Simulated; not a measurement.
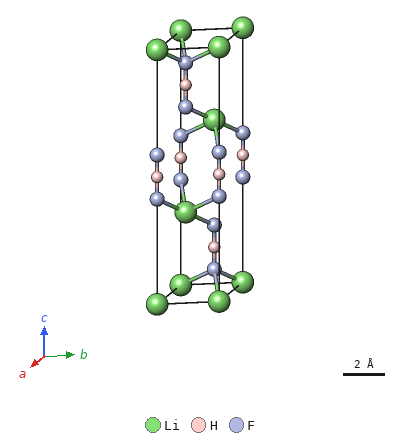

**Figure 1.** The structure (ball-and-stick view of the cell 3 times as large as that of the calculation, set on its symmetry axes, seen slightly off an axis).

**Run report: LiHF2, phonon calculation**

System: LiHF2 (R-3m, 4 atoms in the cell).
Method: DFT, PBEsol, PAW with the program's default frozen-core files, scalar-relativistic; harmonic phonons by finite displacements, no spin polarisation.

The structure derives from a Materials Project entry. It belongs to a series of runs on one base structure; here: zone-centre phonons by PAW under -2 GPa.

**The input**
```yaml
crystal:
  lattice:
    - [1.53068767567, 0.88374294159, 4.39830432007]
    - [-1.53068767567, 0.88374294159, 4.39830432007]
    - [0.0, -1.76748588319, 4.39830432007]
  atoms:
    - { symbol: Li, position: [0.0, 0.0, 0.0] }
    - { symbol: H, position: [0.5, 0.5, 0.5] }
    - { symbol: F, position: [0.413198151333, 0.413198151333, 0.413198151333] }
    - { symbol: F, position: [0.586801848667, 0.586801848667, 0.586801848667] }
kpoints:
  mp_grid: { grid: [8, 8, 8] }
scf:
  occupations: { method: fixed }
hamiltonian:
  xc: pbesol
  pseudopotentials: { kind: paw }
phonons:
  supercell: [1, 1, 1]
```

Run on 1 thread of Arm Neoverse V1, 24 GiB of memory available, shared host.

Launched with:
```bash
dft run input.yaml --threads 1 --pin off --max-ram 3072MiB --backend cpu --events-out ev --progress --plain --runs-dir out
```

**The program's output**
```
Engine: dft, aarch64-unknown-linux-gnu
Pseudopotentials: kind: paw
Pseudopotential: Li, paw, valence charge 3, recommended cutoff 420 eV (normal), Li.paw
Pseudopotential: H, paw, valence charge 1, recommended cutoff 420 eV (normal), H.paw
Pseudopotential: F, paw, valence charge 7, recommended cutoff 420 eV (normal), F.paw
Functional definition: PBEsol
  exchange = pbesol_x
  correlation = pbesol_c
Crystal: 4 atoms, lattice volume = 35.698 Å³
Basis set: ecut = 420 eV, 675 PW (Γ), exchange–correlation on 64×64×64 points (8 copies of the dense FFT grid, shifted against one another)
Bands: 13, of which v1, the nominal top of the filled ones, is band 9 counted from 1 (8 counted from 0)
Symmetry: 12 space group operations
k-points: 65 of 512
Non-local potential: Li, projectors of the file, l = 0: 3, l = 1: 2, l = 2: 1
Non-local potential: H, projectors of the file, l = 0: 2, l = 1: 1
Non-local potential: F, projectors of the file, l = 0: 2, l = 1: 2, l = 2: 1
PAW form: soft (Blöchl's): semilocal exchange-correlation on the pseudo side does not see the compensation charge
PAW frozen core: F, regenerated for the run's functional, and the local potential with it (the file was generated under x = pbe(κ = 0.804, μ = 0.2195149727645171), c = pbe(β = 0.06672455060314922))
PAW one-centre angular grid: Li, 110 points (default); XC on 64 Gauss nodes
PAW one-centre angular grid: H, 110 points (default); XC on 64 Gauss nodes
PAW one-centre angular grid: F, 110 points (default); XC on 64 Gauss nodes
Initial density: superposition of atomic densities (neutral atoms: chi_scale 0, normalization atom), corrected by the library's trained network
Initial wavefunctions: pseudopotential atomic-orbital guess
Functional: x = pbesol(κ = 0.804, μ = 0.12345679012345678), c = pbesol(β = 0.046)
SCF iter   1: F=—  HF=-1823.352248 eV  |F-HF|=—  |Δ(HF+E_count)|=         —  Δρ=1.15e-2  dr2=2.74e-2  ethr=1.77e-3  ⟨swp⟩=4.0  Hψ=4145  notcnv=0  defer=92
preconditioner: auto → none  [insulator: Δε(μ)=7.802 eV  Ē_g=20.275 eV  n_scr=8 (ndim 8)  ℏωp=24.9 eV  f_vac=0.115  ε∞_Penn≈2.5]
SCF iter   2: F=—  HF=-1823.344880 eV  |F-HF|=—  |Δ(HF+E_count)|=   7.37e-3  Δρ=4.10e-3  dr2=2.95e-3  ethr=1.52e-4  ⟨swp⟩=2.0  Hψ=1932  notcnv=0  defer=128
SCF iter   3: F=—  HF=-1823.343958 eV  |F-HF|=—  |Δ(HF+E_count)|=   9.22e-4  Δρ=6.84e-4  dr2=5.63e-5  ethr=1.64e-5  ⟨swp⟩=2.0  Hψ=1354  notcnv=0  defer=130
SCF iter   4: F=—  HF=-1823.344055 eV  |F-HF|=—  |Δ(HF+E_count)|=   9.74e-5  Δρ=9.46e-5  dr2=1.21e-6  ethr=3.13e-7  ⟨swp⟩=2.0  Hψ=1560  notcnv=0  defer=130
SCF iter   5: F=—  HF=-1823.344059 eV  |F-HF|=—  |Δ(HF+E_count)|=   4.15e-6  Δρ=2.57e-5  dr2=7.73e-8  ethr=6.71e-9  ⟨swp⟩=2.5  Hψ=1473  notcnv=0  defer=1
SCF iter   6: F=—  HF=-1823.344060 eV  |F-HF|=—  |Δ(HF+E_count)|=   5.00e-7  Δρ=1.79e-6  dr2=7.58e-10  ethr=4.30e-10  ⟨swp⟩=2.0  Hψ=1406  notcnv=0  defer=9
SCF iter   7: F=-1823.344060 eV  HF=-1823.344060 eV  |F-HF|=1.03e-10  |Δ(HF+E_count)|=   1.30e-9  Δρ=2.52e-7  dr2=1.65e-11  ethr=1.00e-12  ⟨swp⟩=6.8  Hψ=4075  notcnv=0
SCF 1 converged in 7 iterations: F = -1823.344060 eV  dr2 = 1.65e-11
  greatest PAW one-centre occupation: 1.000 electrons in one spin orbital (limit 2), on the Li atom at site 0 (counted from 0), in its partial waves of l = 0
Symmetry: 2 space group operations
k-points: 150 of 512 (time reversal used)
Initial density: handed on by an earlier stage of this run
Initial wavefunctions: those handed on with the density
iter 1 solved again at ethr=5.71e-8 eV; its pass at ethr=3.10e-3 eV (dr2=1.03e-5 eV) is discarded
SCF iter   1: F=—  HF=-1823.344039 eV  |F-HF|=—  |Δ(HF+E_count)|=         —  Δρ=2.50e-4  dr2=1.06e-5  ethr=5.71e-8  ⟨swp⟩=2.0  Hψ=9775  notcnv=0  defer=150
preconditioner: auto → none  [insulator: Δε(μ)=7.915 eV  Ē_g=20.371 eV  n_scr=8 (ndim 8)  ℏωp=24.9 eV  f_vac=0.108  ε∞_Penn≈2.5]
SCF iter   2: F=—  HF=-1823.344053 eV  |F-HF|=—  |Δ(HF+E_count)|=   1.35e-5  Δρ=1.20e-4  dr2=2.33e-6  ethr=5.71e-8  ⟨swp⟩=1.0  Hψ=1951  notcnv=0  defer=76
SCF iter   3: F=—  HF=-1823.344055 eV  |F-HF|=—  |Δ(HF+E_count)|=   1.88e-6  Δρ=8.06e-5  dr2=1.43e-6  ethr=1.29e-8  ⟨swp⟩=2.7  Hψ=3133  notcnv=0
SCF iter   4: F=—  HF=-1823.344054 eV  |F-HF|=—  |Δ(HF+E_count)|=   1.27e-6  Δρ=5.92e-6  dr2=6.24e-9  ethr=7.92e-9  ⟨swp⟩=2.3  Hψ=2765  notcnv=0
SCF iter   5: F=—  HF=-1823.344054 eV  |F-HF|=—  |Δ(HF+E_count)|=   3.05e-9  Δρ=2.19e-6  dr2=8.97e-10  ethr=3.46e-11  ⟨swp⟩=2.1  Hψ=3155  notcnv=0
SCF iter   6: F=—  HF=-1823.344054 eV  |F-HF|=—  |Δ(HF+E_count)|=  1.64e-10  Δρ=5.65e-7  dr2=4.77e-11  ethr=4.98e-12  ⟨swp⟩=2.6  Hψ=2844  notcnv=0
SCF iter   7: F=-1823.344054 eV  HF=-1823.344054 eV  |F-HF|=1.59e-12  |Δ(HF+E_count)|=  1.14e-12  Δρ=9.78e-8  dr2=1.69e-12  ethr=1.00e-12  ⟨swp⟩=5.0  Hψ=7479  notcnv=0
SCF 2 converged in 7 iterations: F = -1823.344054 eV  dr2 = 1.69e-12
iter 1 solved again at ethr=5.12e-8 eV; its pass at ethr=3.10e-3 eV (dr2=9.21e-6 eV) is discarded
SCF iter   1: F=—  HF=-1823.344030 eV  |F-HF|=—  |Δ(HF+E_count)|=         —  Δρ=1.96e-4  dr2=8.61e-6  ethr=5.12e-8  ⟨swp⟩=2.1  Hψ=9929  notcnv=0  defer=191
SCF iter   2: F=—  HF=-1823.344040 eV  |F-HF|=—  |Δ(HF+E_count)|=   9.86e-6  Δρ=1.31e-4  dr2=2.57e-6  ethr=4.78e-8  ⟨swp⟩=2.2  Hψ=2721  notcnv=0  defer=81
SCF iter   3: F=—  HF=-1823.344040 eV  |F-HF|=—  |Δ(HF+E_count)|=   3.05e-7  Δρ=4.90e-5  dr2=4.60e-7  ethr=1.43e-8  ⟨swp⟩=2.3  Hψ=2851  notcnv=0
SCF iter   4: F=—  HF=-1823.344040 eV  |F-HF|=—  |Δ(HF+E_count)|=   1.01e-7  Δρ=6.45e-6  dr2=4.71e-9  ethr=2.56e-9  ⟨swp⟩=2.5  Hψ=2765  notcnv=0
SCF iter   5: F=—  HF=-1823.344040 eV  |F-HF|=—  |Δ(HF+E_count)|=   4.70e-9  Δρ=5.48e-7  dr2=4.01e-11  ethr=2.62e-11  ⟨swp⟩=2.4  Hψ=3013  notcnv=0
SCF iter   6: F=-1823.344040 eV  HF=-1823.344040 eV  |F-HF|=4.55e-13  |Δ(HF+E_count)|=  1.43e-11  Δρ=1.04e-7  dr2=1.24e-12  ethr=1.00e-12  ⟨swp⟩=5.0  Hψ=7508  notcnv=0
SCF 3 converged in 6 iterations: F = -1823.344040 eV  dr2 = 1.24e-12
iter 1 solved again at ethr=3.21e-8 eV; its pass at ethr=3.10e-3 eV (dr2=5.79e-6 eV) is discarded
SCF iter   1: F=—  HF=-1823.344028 eV  |F-HF|=—  |Δ(HF+E_count)|=         —  Δρ=3.39e-4  dr2=9.24e-6  ethr=3.21e-8  ⟨swp⟩=3.1  Hψ=11453  notcnv=0  defer=214
preconditioner: auto → none  [insulator: Δε(μ)=7.917 eV  Ē_g=20.375 eV  n_scr=8 (ndim 8)  ℏωp=24.9 eV  f_vac=0.108  ε∞_Penn≈2.5]
SCF iter   2: F=—  HF=-1823.344037 eV  |F-HF|=—  |Δ(HF+E_count)|=   9.89e-6  Δρ=1.53e-4  dr2=1.38e-6  ethr=3.21e-8  ⟨swp⟩=2.2  Hψ=2870  notcnv=0  defer=134
SCF iter   3: F=—  HF=-1823.344038 eV  |F-HF|=—  |Δ(HF+E_count)|=   9.69e-8  Δρ=5.76e-5  dr2=3.78e-7  ethr=7.67e-9  ⟨swp⟩=2.0  Hψ=2831  notcnv=0  defer=3
SCF iter   4: F=—  HF=-1823.344038 eV  |F-HF|=—  |Δ(HF+E_count)|=   3.79e-8  Δρ=1.58e-5  dr2=2.14e-8  ethr=2.10e-9  ⟨swp⟩=2.0  Hψ=2824  notcnv=0  defer=3
SCF iter   5: F=—  HF=-1823.344038 eV  |F-HF|=—  |Δ(HF+E_count)|=   5.66e-9  Δρ=4.81e-6  dr2=3.52e-9  ethr=1.19e-10  ⟨swp⟩=2.2  Hψ=2820  notcnv=0  defer=3
SCF iter   6: F=—  HF=-1823.344038 eV  |F-HF|=—  |Δ(HF+E_count)|=  5.40e-10  Δρ=9.61e-7  dr2=1.14e-10  ethr=1.96e-11  ⟨swp⟩=2.0  Hψ=2832  notcnv=0  defer=3
SCF iter   7: F=-1823.344038 eV  HF=-1823.344038 eV  |F-HF|=2.50e-12  |Δ(HF+E_count)|=  1.77e-11  Δρ=1.89e-7  dr2=4.04e-12  ethr=1.00e-12  ⟨swp⟩=4.0  Hψ=8669  notcnv=0
SCF 4 converged in 7 iterations: F = -1823.344038 eV  dr2 = 4.04e-12
iter 1 solved again at ethr=7.65e-12 eV; its pass at ethr=3.10e-3 eV (dr2=1.38e-9 eV) is discarded
SCF iter   1: F=—  HF=-1823.344026 eV  |F-HF|=—  |Δ(HF+E_count)|=         —  Δρ=6.63e-6  dr2=1.36e-9  ethr=7.65e-12  ⟨swp⟩=2.7  Hψ=11129  notcnv=0  defer=150
preconditioner: auto → none  [insulator: Δε(μ)=7.912 eV  Ē_g=20.368 eV  n_scr=8 (ndim 8)  ℏωp=24.9 eV  f_vac=0.108  ε∞_Penn≈2.5]
SCF iter   2: F=—  HF=-1823.344038 eV  |F-HF|=—  |Δ(HF+E_count)|=   1.16e-5  Δρ=3.37e-6  dr2=3.74e-10  ethr=7.57e-12  ⟨swp⟩=2.0  Hψ=3303  notcnv=0  defer=150
SCF iter   3: F=—  HF=-1823.344038 eV  |F-HF|=—  |Δ(HF+E_count)|=  3.14e-10  Δρ=8.72e-7  dr2=1.44e-10  ethr=2.08e-12  ⟨swp⟩=2.1  Hψ=2864  notcnv=0  defer=150
SCF iter   4: F=-1823.344038 eV  HF=-1823.344038 eV  |F-HF|=3.41e-12  |Δ(HF+E_count)|=  2.89e-11  Δρ=1.78e-7  dr2=6.17e-12  ethr=1.00e-12  ⟨swp⟩=4.0  Hψ=8870  notcnv=0
SCF 5 converged in 4 iterations: F = -1823.344038 eV  dr2 = 6.17e-12
SCF converged after 7 iterations
Free energy (F): -1823.344060 eV
Harris-Foulkes:  -1823.344060 eV  (|F-HF|=1.03e-10)
Internal energy: -1823.344060 eV  (E = F + TS)
E sigma→0 (E₀):  -1823.344060 eV
Fermi energy:    -1.515633 eV
--- Per-component energies (eV) ---
  E_band       = -206.062098
  E_kinetic    = 447.665166
  E_local      = -1404.003538  (includes V_loc(G=0)·N_el)
  E_nonlocal   = 116.111395
  E_hartree    = 503.324854
  E_xc         = -176.743122
  E_vxc        = -228.103318  (∫ρ·V_xc dr)
  E_paw        = -407.766993  (= ΣΔE_a)
  E_vpaw       = -144.384800  (= ΣTr[D̂ρ^β])
  E_aug_tail   = 0.003275  (compensation charges beyond the density's cutoff)
  E_ewald      = -902.019981
  E_core_change = 0.084885  (= ΣΔE_core)
  E_smearing   = -0.000000  (= −TS)
  E_closure    = 0.000000  (closes the sum)
  Σ components = -1823.344060   (vs F -1823.344060, Δ=0.00e0)
--- Forces (eV/Å), atoms counted from 1 ---
  atom   1  Li     0.00000000     0.00000000    -0.00000000
  atom   2  H     -0.00000000     0.00000000     0.00000000
  atom   3  F      0.00000000     0.00000000    -0.00014578
  atom   4  F     -0.00000000    -0.00000000     0.00014578
  max |Σ_I F_I| component: 1.16e-18 eV/Å
--- Band table (eV; the first three rows and the last of 65) ---
  k-point 0: bands = ["-41.5591", "-22.2669", "-20.8558", "-6.9760", "-1.9281", "-1.9281", "-1.7174", "-1.7174", "-1.7129", "6.3997", "11.1531", "15.0166", "16.6867"]
  k-point 1: bands = ["-41.5562", "-22.2305", "-20.8435", "-6.9116", "-2.2764", "-1.9744", "-1.9148", "-1.7676", "-1.6808", "6.8470", "11.5858", "14.8790", "16.3668"]
  k-point 2: bands = ["-41.5493", "-22.1405", "-20.8148", "-6.7543", "-2.9593", "-2.2677", "-2.0770", "-1.8934", "-1.7762", "7.9162", "12.6206", "14.2220", "15.8153"]
  k-point 64: bands = ["-41.5590", "-22.0333", "-21.1711", "-5.9669", "-3.1310", "-2.1175", "-2.1175", "-1.5156", "-1.5156", "7.4307", "10.1966", "14.2596", "17.3317"]
--- Phonons: 4 displaced members + reference (amplitude 0.0025 Å, Σ member SCF iterations 24) ---
  symmetry images taken by strict's conditions (phonons.symmetry_images: auto; settled by no image being taken that strict refuses)
  ASR residual: 5.373e-4 → 0.000e0 eV/Å²; symmetrization residual: 3.311e-4 eV/Å²
  largest component of a force at the reference: 1.5e-4 eV/Å
  ASR residual per site (eV/Å²): 3.16e-4 4.50e-4 5.37e-4 5.37e-4
  Γ frequencies (cm⁻¹): 0.00 0.00 0.00 146.42 146.42 244.59 244.59 260.50 660.40 1152.59 1152.59 1634.61
  density of states and harmonic sums: on the 24×24×24 q-mesh, interpolated from the force constants of a 1×1×1 supercell (no non-analytic term)
  largest difference from the sums on the solved wave vectors: F 5.36e-1 eV, S 7.94e-4 and C_V 2.58e-4 eV/K
  zero-point energy: 0.367671 eV/cell   skipped modes (ω ≤ 0): 3   left out of the sums: 1.81e-5 of the cell's modes: C_V's classical limit lies that fraction below 3 k_B per atom; for a crystal, a wire or a layer, F and S can be off by more, and a phonons.interpolated_qmesh denser along its periods is the remedy for the sampling
```

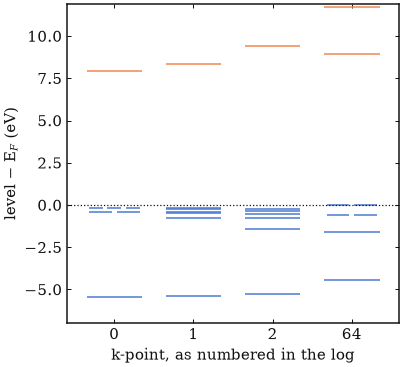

**Figure 2.** Kohn–Sham levels near the Fermi level (dotted) at the few k-points that the log prints; levels within 0.02 eV of each other stand side by side. Among these points the highest filled and lowest empty levels are 7.92 eV apart, which is the gap on the mesh.

**Key numbers**

| quantity | value |
| --- | --- |
| outcome | converged |
| space group (tolerance 0.01 Å) | R-3m (166) |
| electrons treated | 18 |
| free energy | −1823.3441 eV |
| Fermi energy | −1.516 eV |
| gap on the k-point mesh | 7.92 eV |
| largest force (length of the vector) | under 0.001 eV/Å |
| wall time | 25 s |
| peak memory | 0.38 GiB |
